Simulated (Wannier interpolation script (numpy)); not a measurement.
# The intrinsic spin Hall effect of ZrIr

ZrIr (space group Pm3̄m, No. 221), with a = 3.318 Å. Bands with spin–orbit coupling from LDA in the unnamed code were turned into Wannier functions on 4 × 4 × 4 k-points and interpolated to 64 × 64 × 64 for the sum, with Fermi occupations at 300 K. In σ^z_xy the upper letter is the direction of the spin, the lower ones those of current and field. The unit, (ħ/e) S/cm, gives half the numbers of ħ/2e. In this cubic crystal one number holds for every such set of perpendicular axes, up to the sign.

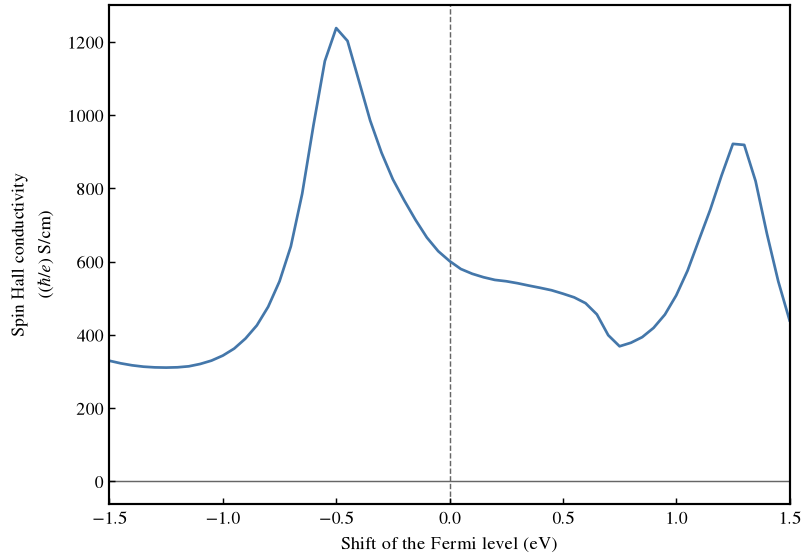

The spin Hall conductivity of the neutral crystal, at zero shift, is 601 (ħ/e) S/cm. Within 0.1 eV to either side it lies between 567 and 666 (ħ/e) S/cm. It keeps its sign over the range shown. The curve lies farthest from zero at −0.50 eV, with 1240 (ħ/e) S/cm. Other potentials or Wannier functions can move such values by a tenth or more. Small kinks in the curve can come from the finite mesh. Shifting the Fermi level leaves the bands as they are, which real doping does only roughly. Impurity scattering (skew scattering, side jump) isn't included. Whether ZrIr has this structure at room temperature isn't tested here.

Values given without a source come from calculations.

Cost of the run (Wannier interpolation script, sums over meshes up to 64×64×64, LDA, spin-orbit, ZrIr, 2 atoms, k-mesh 4×4×4, cutoff 420 eV): 72 s of wall time on 2 threads of Arm Neoverse N1, shared host. The earlier runs whose files it reads are not counted.
